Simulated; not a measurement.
**Molecular dynamics, with input and output: C$_{3}$H$_{9}$F$_{2}$O$_{3}$Ta (part 1 of 3)**

C$_{3}$H$_{9}$F$_{2}$O$_{3}$Ta, computed with UKS PBE/def2-SVP.

The geometry comes from this level: PBE0-D4/def2-TZVP.

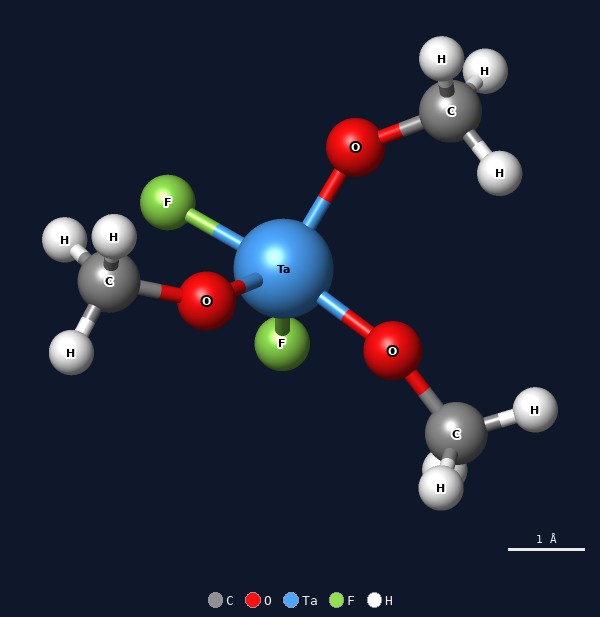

Figure 1. The input geometry (ball-and-stick view, seen at a tilt). Sticks mark near contacts. Bond lengths as drawn: C–H 1.09 to 1.10 Å, C–O 1.39 to 1.41 Å, F–Ta 1.90 to 1.91 Å and O–Ta 1.87 to 1.89 Å.

**Input file**
```yaml
crystal:
  periodic: [false, false, false]
  atoms:
    - {symbol: C, position_ang: [1.642773, -1.638858, -1.507442]}
    - {symbol: O, position_ang: [0.835655, -0.766582, -0.786584]}
    - {symbol: Ta, position_ang: [-0.828963, -0.110042, -0.188880]}
    - {symbol: F, position_ang: [-1.623084, -1.219815, -1.507842]}
    - {symbol: F, position_ang: [-2.627024, 0.306305, 0.297467]}
    - {symbol: O, position_ang: [-0.424202, 1.684548, -0.550844]}
    - {symbol: C, position_ang: [0.633091, 2.483452, -1.006377]}
    - {symbol: O, position_ang: [-0.515263, -0.629245, 1.594297]}
    - {symbol: C, position_ang: [-1.227053, -0.639746, 2.805673]}
    - {symbol: H, position_ang: [2.385129, -1.079229, -2.084448]}
    - {symbol: H, position_ang: [2.169325, -2.313554, -0.825474]}
    - {symbol: H, position_ang: [1.034541, -2.233745, -2.196958]}
    - {symbol: H, position_ang: [0.906826, 3.203278, -0.230807]}
    - {symbol: H, position_ang: [1.506224, 1.870073, -1.249920]}
    - {symbol: H, position_ang: [0.317940, 3.030461, -1.898404]}
    - {symbol: H, position_ang: [-1.221988, -1.651699, 3.218537]}
    - {symbol: H, position_ang: [-0.740888, 0.032375, 3.517715]}
    - {symbol: H, position_ang: [-2.260540, -0.316678, 2.652094]}
basis:
  gaussian: {orbitals: def2-SVP}
magnetization: {spin_polarized: true, initial_magnetization: 0}
hamiltonian: {xc: {name: PBE}}
md: {timestep: 0.5 fs, n_steps: 30, ensemble: nvt_langevin, temperature: 700, initial_velocities: maxwell_boltzmann, friction: 0.01, seed: 990}
```

Hardware: 4 CPU threads, shared host.

Command:
```bash
dft run in.yaml --threads 4 --pin off --events-out ev --progress --plain --max-ram 66560MiB --backend cuda --devices 0, --max-vram 37GiB
```

**Log**
```
Functional definition: PBE
  name "PBE"
  cite "Perdew, Burke & Ernzerhof, Phys. Rev. Lett. 77, 3865 (1996) doi:10.1103/PhysRevLett.77.3865"
  parent pbe
  parameter kappa = 0.804
  parameter beta = 0.06672455060314922
  exchange = pbe_x(kappa = kappa, mu = beta*pi^2/3)
  correlation = pbe_c(beta = beta)
2025 factors; their error is unknown
mean field evaluation 1: about -16344.0127 eV, gradient 7.3e1 eV
mean field evaluation 2: about -16163.8145 eV, gradient 2.2e2 eV
mean field evaluation 4: about -16363.6836 eV, gradient 2.3e1 eV
mean field evaluation 8: about -16365.5414 eV, gradient 3.3e-1 eV
mean field evaluation 16: about -16365.4497 eV, gradient 1.0e-2 eV
mean field -16365.44970030 eV, -601.4191835859 hartree, gradient 7.4e-5 eV, S^2 0.000000; 0 other end points of the search recorded, 0 dependent functions left out
the calculation of the forces begins
reference -16365.44976448 eV, -601.4191859445 hartree; 41, 41 occupied and 148, 148 virtual orbitals, 2025 factors
md step     0: t =     0.00 fs  T =   661.1 K  F+E_penalty+E_count = -16365.44970030 eV  E_kin = 1.538194 eV  (36 SCF iters)
these checks for a lower state are left out or cut short: starts, cluster_reference, orbital_swaps, neighbouring_geometries, increment
2025 factors; their error is unknown
mean field -16365.46812018 eV, -601.4198605037 hartree, gradient 1.8e-5 eV, S^2 0.000000; 0 other end points of the search recorded, 0 dependent functions left out
the calculation of the forces begins
reference -16365.46818427 eV, -601.4198628591 hartree; 41, 41 occupied and 148, 148 virtual orbitals, 2025 factors
md step     1: t =     0.50 fs  T =   653.9 K  F+E_penalty+E_count = -16365.46812018 eV  E_kin = 1.521473 eV  (34 SCF iters)
[... from here on the SCF iterations and repeated set-up lines of each step are left out, up to the last step ...]
md step     2: t =     1.00 fs  T =   657.1 K  F+E_penalty+E_count = -16365.44458029 eV  E_kin = 1.528747 eV  (34 SCF iters)
md step     3: t =     1.50 fs  T =   596.1 K  F+E_penalty+E_count = -16365.38315858 eV  E_kin = 1.387022 eV  (35 SCF iters)
md step     4: t =     2.00 fs  T =   561.0 K  F+E_penalty+E_count = -16365.29442003 eV  E_kin = 1.305311 eV  (34 SCF iters)
md step     5: t =     2.50 fs  T =   492.3 K  F+E_penalty+E_count = -16365.19643834 eV  E_kin = 1.145528 eV  (34 SCF iters)
md step     6: t =     3.00 fs  T =   432.7 K  F+E_penalty+E_count = -16365.10318577 eV  E_kin = 1.006743 eV  (34 SCF iters)
md step     7: t =     3.50 fs  T =   412.7 K  F+E_penalty+E_count = -16365.02399470 eV  E_kin = 0.960260 eV  (34 SCF iters)
md step     8: t =     4.00 fs  T =   371.3 K  F+E_penalty+E_count = -16364.97172422 eV  E_kin = 0.863848 eV  (34 SCF iters)
md step     9: t =     4.50 fs  T =   363.8 K  F+E_penalty+E_count = -16364.94804661 eV  E_kin = 0.846367 eV  (34 SCF iters)
md step    10: t =     5.00 fs  T =   372.0 K  F+E_penalty+E_count = -16364.94981042 eV  E_kin = 0.865579 eV  (34 SCF iters)
md step    11: t =     5.50 fs  T =   382.1 K  F+E_penalty+E_count = -16364.97527773 eV  E_kin = 0.888920 eV  (35 SCF iters)
md step    12: t =     6.00 fs  T =   420.7 K  F+E_penalty+E_count = -16365.01157226 eV  E_kin = 0.978860 eV  (34 SCF iters)
md step    13: t =     6.50 fs  T =   427.4 K  F+E_penalty+E_count = -16365.03596219 eV  E_kin = 0.994358 eV  (34 SCF iters)
md step    14: t =     7.00 fs  T =   430.0 K  F+E_penalty+E_count = -16365.03458722 eV  E_kin = 1.000427 eV  (35 SCF iters)
md step    15: t =     7.50 fs  T =   437.7 K  F+E_penalty+E_count = -16365.00375725 eV  E_kin = 1.018360 eV  (34 SCF iters)
md step    16: t =     8.00 fs  T =   416.1 K  F+E_penalty+E_count = -16364.95077919 eV  E_kin = 0.968224 eV  (34 SCF iters)
md step    17: t =     8.50 fs  T =   405.7 K  F+E_penalty+E_count = -16364.89628444 eV  E_kin = 0.944006 eV  (34 SCF iters)
md step    18: t =     9.00 fs  T =   397.6 K  F+E_penalty+E_count = -16364.87058188 eV  E_kin = 0.925153 eV  (35 SCF iters)
md step    19: t =     9.50 fs  T =   393.3 K  F+E_penalty+E_count = -16364.89551015 eV  E_kin = 0.915097 eV  (34 SCF iters)
md step    20: t =    10.00 fs  T =   409.6 K  F+E_penalty+E_count = -16364.96359314 eV  E_kin = 0.953097 eV  (37 SCF iters)
md step    21: t =    10.50 fs  T =   431.8 K  F+E_penalty+E_count = -16365.04615653 eV  E_kin = 1.004724 eV  (35 SCF iters)
md step    22: t =    11.00 fs  T =   464.4 K  F+E_penalty+E_count = -16365.12027363 eV  E_kin = 1.080470 eV  (34 SCF iters)
md step    23: t =    11.50 fs  T =   492.5 K  F+E_penalty+E_count = -16365.16931488 eV  E_kin = 1.145942 eV  (34 SCF iters)
md step    24: t =    12.00 fs  T =   503.3 K  F+E_penalty+E_count = -16365.18662099 eV  E_kin = 1.171062 eV  (35 SCF iters)
md step    25: t =    12.50 fs  T =   516.6 K  F+E_penalty+E_count = -16365.17244203 eV  E_kin = 1.201923 eV  (35 SCF iters)
md step    26: t =    13.00 fs  T =   513.6 K  F+E_penalty+E_count = -16365.13813365 eV  E_kin = 1.195060 eV  (34 SCF iters)
md step    27: t =    13.50 fs  T =   513.5 K  F+E_penalty+E_count = -16365.08407396 eV  E_kin = 1.194735 eV  (36 SCF iters)
md step    28: t =    14.00 fs  T =   461.1 K  F+E_penalty+E_count = -16365.01380199 eV  E_kin = 1.072764 eV  (36 SCF iters)
md step    29: t =    14.50 fs  T =   402.4 K  F+E_penalty+E_count = -16364.94313511 eV  E_kin = 0.936173 eV  (36 SCF iters)
these checks for a lower state are left out or cut short: starts, cluster_reference, orbital_swaps, neighbouring_geometries, increment
2025 factors; their error is unknown
mean field -16364.88887696 eV, -601.3985737081 hartree, gradient 9.2e-6 eV, S^2 0.000000; 0 other end points of the search recorded, 0 dependent functions left out
the calculation of the forces begins
reference -16364.88894108 eV, -601.3985760645 hartree; 41, 41 occupied and 148, 148 virtual orbitals, 2025 factors
2025 factors; their error is unknown
mean field evaluation 256: about -16364.8889 eV, gradient 9.3e-6 eV
mean field -16364.88887696 eV, -601.3985737081 hartree, gradient 9.3e-6 eV, S^2 0.000000; 1 other end points of the search recorded, 0 dependent functions left out
the calculation of the forces begins
reference -16364.88894108 eV, -601.3985760645 hartree; 41, 41 occupied and 148, 148 virtual orbitals, 2025 factors
md step    30: t =    15.00 fs  T =   348.0 K  F+E_penalty+E_count = -16364.88887696 eV  E_kin = 0.809650 eV  (40 SCF iters)
```

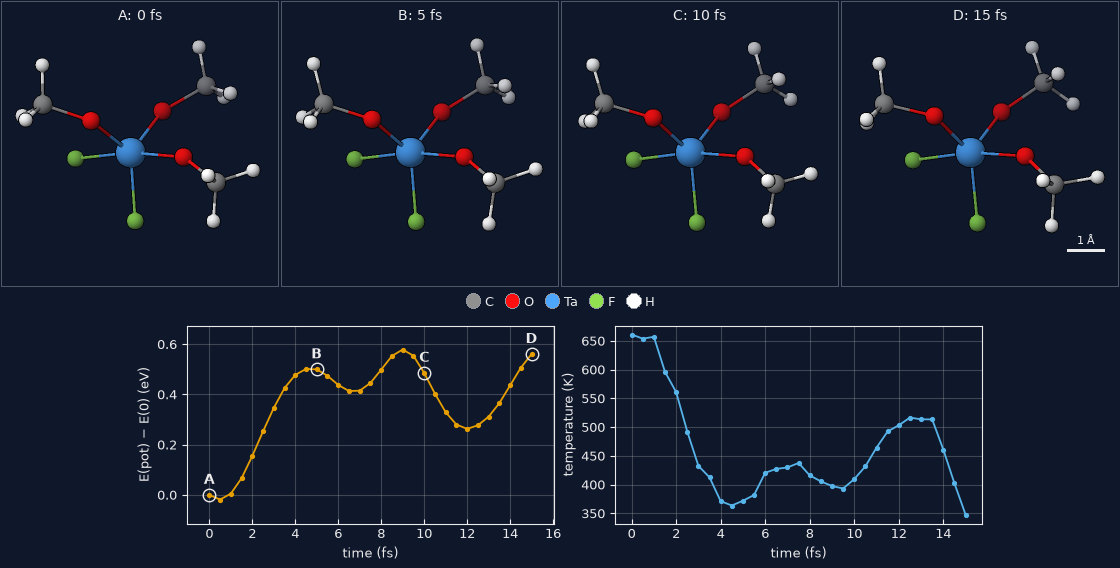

Figure 2. Frames of the molecular dynamics (ball-and-stick, seen at a tilt) above the curves, on which the letters mark them. The trajectory kept here has 31 frames over 15 fs. The temperature starts at 661 K, ranges from 348 to 661 K and averages 444 K over the second half. The potential energy ends 0.561 eV above its first value. After an unweighted best fit of the last frame on the first, the root-mean-square displacement is 0.26 Å, and H14 has moved furthest (0.65 Å).

```
Total energy: -16364.88894108 eV, -601.3985760645 hartree
Atom 0 at     1.632847    -1.726228    -1.491238 Å, force     0.136036     0.095054    -2.640810 eV/Å
Atom 1 at     0.907798    -0.761342    -0.783710 Å, force    -0.558598    -0.113592     0.023059 eV/Å
Atom 2 at    -0.830435    -0.107947    -0.182138 Å, force    -0.326034    -0.126069    -1.995687 eV/Å
Atom 3 at    -1.672770    -1.154642    -1.639947 Å, force     0.778033     0.547717     1.068760 eV/Å
Atom 4 at    -2.674500     0.226827     0.336597 Å, force     0.567996    -0.241079     0.009876 eV/Å
Atom 5 at    -0.504628     1.721824    -0.564743 Å, force     0.092401    -0.476392     0.051940 eV/Å
Atom 6 at     0.608867     2.528535    -0.880774 Å, force     0.900641     0.041381     0.218382 eV/Å
Atom 7 at    -0.397321    -0.523857     1.609459 Å, force    -0.188437    -0.162268     0.784765 eV/Å
Atom 8 at    -1.217066    -0.607277     2.772381 Å, force    -0.166951    -1.056417     0.138218 eV/Å
Atom 9 at     2.443314    -1.205534    -2.260106 Å, force    -1.324803    -1.076989     2.041088 eV/Å
Atom 10 at     2.093021    -2.502980    -0.781793 Å, force    -0.233391     0.769980    -0.842646 eV/Å
Atom 11 at     0.907442    -2.240693    -2.287047 Å, force     1.098348     0.455451     1.500624 eV/Å
Atom 12 at     0.488204     3.484656    -0.265573 Å, force     0.349773    -0.585054    -0.851244 eV/Å
Atom 13 at     1.610049     2.006997    -0.576152 Å, force    -1.255803     0.706002    -0.415315 eV/Å
Atom 14 at     0.625034     2.701359    -2.012130 Å, force     0.057180     0.176451     1.048760 eV/Å
Atom 15 at    -1.183180    -1.670092     3.210392 Å, force     0.157475     0.999386    -0.367210 eV/Å
Atom 16 at    -0.860834     0.116876     3.552610 Å, force    -0.269797    -0.197123    -0.337183 eV/Å
Atom 17 at    -2.270818    -0.436248     2.432576 Å, force     0.185931     0.243561     0.564624 eV/Å
Dipole moment:     0.661310     0.100301     0.245206 e Å
```

**Trajectory as extended XYZ (Å, eV, eV/Å), 31 frames, from step=0 to step=30**
```
18
Properties=species:S:1:pos:R:3:forces:R:3 step=0 time_fs=0.0 energy=-16365.44970 temperature=661.1
C     1.6428   -1.6389   -1.5074   -0.1628   0.2555   0.1989
O     0.8357   -0.7666   -0.7866    0.5239  -0.1376  -0.1542
Ta   -0.8290   -0.1100   -0.1889   -0.3421   0.0860   0.0167
F    -1.6231   -1.2198   -1.5078   -0.2435  -0.3909  -0.4560
F    -2.6270    0.3063    0.2975   -0.5633   0.0852   0.1660
O    -0.4242    1.6845   -0.5508   -0.0208   0.5103  -0.0471
C     0.6331    2.4835   -1.0064   -0.3086  -0.1620   0.1263
O    -0.5153   -0.6292    1.5943    0.2257  -0.1660   0.4262
C    -1.2271   -0.6397    2.8057    0.2354  -0.0306  -0.2757
H     2.3851   -1.0792   -2.0844    0.4320   0.2437  -0.3368
H     2.1693   -2.3136   -0.8255    0.3198  -0.4005   0.3226
H     1.0345   -2.2337   -2.1970   -0.2947  -0.3518  -0.3927
H     0.9068    3.2033   -0.2308    0.1945   0.4240   0.3899
H     1.5062    1.8701   -1.2499    0.5058  -0.2935  -0.1503
H     0.3179    3.0305   -1.8984   -0.1169   0.3352  -0.4952
H    -1.2220   -1.6517    3.2185   -0.0304  -0.5346   0.2834
H    -0.7409    0.0324    3.5177    0.2258   0.3525   0.4348
H    -2.2605   -0.3167    2.6521   -0.5798   0.1754  -0.0567
18
Properties=species:S:1:pos:R:3:forces:R:3 step=1 time_fs=0.5 energy=-16365.46812 temperature=653.9
C     1.6408   -1.6412   -1.5057    0.1880   0.2206  -0.3399
O     0.8381   -0.7670   -0.7872    0.5085  -0.1328  -0.1094
Ta   -0.8288   -0.1100   -0.1885   -0.4107  -0.0268  -0.1026
F    -1.6247   -1.2176   -1.5132   -0.1921  -0.3412  -0.3836
F    -2.6285    0.3025    0.2989   -0.5231   0.0716   0.1638
O    -0.4292    1.6822   -0.5521    0.0612   0.6879  -0.1073
C     0.6301    2.4845   -1.0031   -0.0021  -0.2832   0.0440
O    -0.5115   -0.6257    1.5938    0.2632  -0.0650   0.5129
C    -1.2244   -0.6381    2.8034    0.2737   0.0465  -0.1190
H     2.4103   -1.0774   -2.0866   -0.1295  -0.1125  -0.0345
H     2.1776   -2.3234   -0.8315    0.1954  -0.2913   0.3005
H     1.0200   -2.2485   -2.1960    0.0046  -0.0539  -0.1612
H     0.8904    3.2224   -0.2361    0.1552   0.3224   0.3812
H     1.5198    1.8601   -1.2189    0.1491   0.0041  -0.1023
H     0.3285    3.0334   -1.9047   -0.0802   0.1534  -0.4059
H    -1.2082   -1.6514    3.2066   -0.0843  -0.5950   0.3390
H    -0.7628    0.0341    3.5398    0.2768   0.2634   0.2268
H    -2.2566   -0.3158    2.6516   -0.6536   0.1318  -0.1026
18
Properties=species:S:1:pos:R:3:forces:R:3 step=2 time_fs=1.0 energy=-16365.44458 temperature=657.1
C     1.6384   -1.6432   -1.5040    0.5335   0.1318  -0.7940
O     0.8406   -0.7673   -0.7875    0.4904  -0.1340  -0.0693
Ta   -0.8286   -0.1100   -0.1881   -0.4879  -0.1347  -0.2170
F    -1.6262   -1.2157   -1.5184   -0.1411  -0.2930  -0.3125
F    -2.6300    0.2987    0.3003   -0.4795   0.0573   0.1609
O    -0.4341    1.6798   -0.5530    0.1471   0.8681  -0.1680
C     0.6274    2.4856   -0.9997    0.3165  -0.3916   0.0007
O    -0.5076   -0.6224    1.5933    0.2988   0.0349   0.5901
C    -1.2215   -0.6361    2.8010    0.2454   0.0930   0.0727
H     2.4361   -1.0749   -2.0874   -0.6470  -0.4212   0.2136
H     2.1858   -2.3339   -0.8384    0.0661  -0.1685   0.2784
H     1.0060   -2.2651   -2.1943    0.2793   0.2395   0.0411
H     0.8755    3.2414   -0.2405    0.1037   0.1994   0.3424
H     1.5342    1.8496   -1.1865   -0.2152   0.3038  -0.0795
H     0.3391    3.0350   -1.9119   -0.0399  -0.0241  -0.3001
H    -1.1953   -1.6529    3.1946   -0.1309  -0.5847   0.3761
H    -0.7840    0.0374    3.5609    0.3138   0.1499   0.0021
H    -2.2550   -0.3156    2.6504   -0.6530   0.0742  -0.1377
18
Properties=species:S:1:pos:R:3:forces:R:3 step=3 time_fs=1.5 energy=-16365.38316 temperature=596.1
C     1.6358   -1.6448   -1.5023    0.8480  -0.0297  -1.1490
O     0.8431   -0.7678   -0.7878    0.4612  -0.1286  -0.0234
Ta   -0.8285   -0.1100   -0.1878   -0.5613  -0.2459  -0.3168
F    -1.6279   -1.2139   -1.5232   -0.0915  -0.2484  -0.2458
F    -2.6316    0.2950    0.3013   -0.4355   0.0436   0.1580
O    -0.4385    1.6772   -0.5535    0.2315   1.0464  -0.2306
C     0.6247    2.4866   -0.9963    0.6137  -0.4510   0.0064
O    -0.5038   -0.6193    1.5930    0.3282   0.1446   0.6429
C    -1.2187   -0.6335    2.7987    0.1419   0.0677   0.2861
H     2.4604   -1.0723   -2.0879   -1.0878  -0.6721   0.4063
H     2.1931   -2.3462   -0.8450   -0.0698  -0.0183   0.2394
H     0.9923   -2.2820   -2.1920    0.5244   0.5137   0.2109
H     0.8616    3.2601   -0.2441    0.0455   0.0557   0.2774
H     1.5480    1.8403   -1.1540   -0.5428   0.5691  -0.0837
H     0.3499    3.0356   -1.9194   -0.0067  -0.1895  -0.1899
H    -1.1826   -1.6564    3.1818   -0.1766  -0.4981   0.3987
H    -0.8044    0.0408    3.5814    0.3479   0.0350  -0.2213
H    -2.2567   -0.3166    2.6499   -0.5703   0.0059  -0.1658
18
Properties=species:S:1:pos:R:3:forces:R:3 step=4 time_fs=2.0 energy=-16365.29442 temperature=561.0
C     1.6335   -1.6464   -1.5007    1.1028  -0.2415  -1.4217
O     0.8459   -0.7686   -0.7885    0.4121  -0.1046   0.0417
Ta   -0.8284   -0.1102   -0.1874   -0.6256  -0.3591  -0.4070
F    -1.6295   -1.2122   -1.5275   -0.0454  -0.2074  -0.1834
F    -2.6334    0.2915    0.3025   -0.3852   0.0297   0.1531
O    -0.4423    1.6745   -0.5539    0.2983   1.1979  -0.2891
C     0.6218    2.4869   -0.9931    0.8682  -0.3824   0.0533
O    -0.5001   -0.6161    1.5933    0.3595   0.2562   0.6746
C    -1.2161   -0.6303    2.7968    0.0210  -0.0354   0.4991
H     2.4820   -1.0708   -2.0877   -1.4327  -0.8586   0.5436
H     2.1986   -2.3602   -0.8515   -0.1998   0.1411   0.1951
H     0.9789   -2.2967   -2.1898    0.7373   0.7493   0.3456
H     0.8480    3.2780   -0.2450   -0.0215  -0.1268   0.1588
H     1.5608    1.8338   -1.1213   -0.8122   0.7780  -0.1180
H     0.3592    3.0365   -1.9274    0.0362  -0.3608  -0.0413
H    -1.1712   -1.6611    3.1689   -0.2214  -0.3577   0.4107
H    -0.8242    0.0437    3.6010    0.3883  -0.0653  -0.4254
H    -2.2590   -0.3183    2.6489   -0.4798  -0.0527  -0.1898
```

Cost: the run behind this (18 atoms in its input) took 62 s of wall time on one NVIDIA H100 GPU, with 4 threads of AMD EPYC 7R13. The machine and GPU were shared, so the time is rough. The program was a development build.
